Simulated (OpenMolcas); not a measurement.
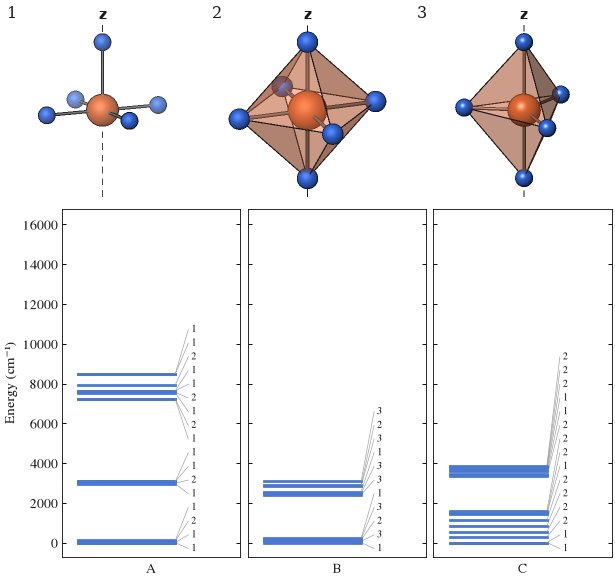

Fe⁴⁺ (3d⁴) among point charges in three arrangements (top) and its lowest levels in each (bottom, numbers are degeneracies). Computed with OpenMolcas: state-averaged SS-CASPT2, IPEA shift 0.25, imaginary shift 0.1 hartree, closed shells 3s 3p correlated, active space 4 electrons in the shell 3d, basis ANO-RCC-VTZP, DKH2 scalar Hamiltonian, spin-orbit coupling by RASSI with atomic mean-field integrals.

(1) 5 point charges of −2 e at 1.88 Å, arranged as: square pyramid (C4v), axial distortion 1.12
(2) 6 point charges of −1.5 e at 1.83 Å, arranged as: octahedron (Oh)
(3) 5 point charges of −2.6 e at 1.81 Å, arranged as: trigonal bipyramid (D3h), axial distortion 1.19

Match the level schemes to the arrangements.

A is (1). The ground level is non-degenerate, 100 % from states of spin multiplicity 5. The next level lies only 0.27 cm⁻¹ higher, so the two form a quasi-doublet; the first real gap is 84 cm⁻¹. B is (2). The ground level is A₁, non-degenerate, 100 % from states of spin multiplicity 5. The next level lies at 65 cm⁻¹ (T₁). C is (3). The ground level is A₁, non-degenerate, 100 % from states of spin multiplicity 5. The next level lies at 2.8 cm⁻¹ (A₂).

Caveat: orbital doublet at a regular site, Jahn-Teller distortion not allowed for; point charges lack covalency, field too small at true ligand charges; small active space favours high spin, ground spin may be wrong.

Time and hardware: 3 timed runs behind this took 13 to 32 s of wall time each, on one thread (processor not recorded). Launch command: `OMP_NUM_THREADS=1 MOLCAS_MEM=1689 MOLCAS_PROJECT=a pymolcas a.inp > a.log`.
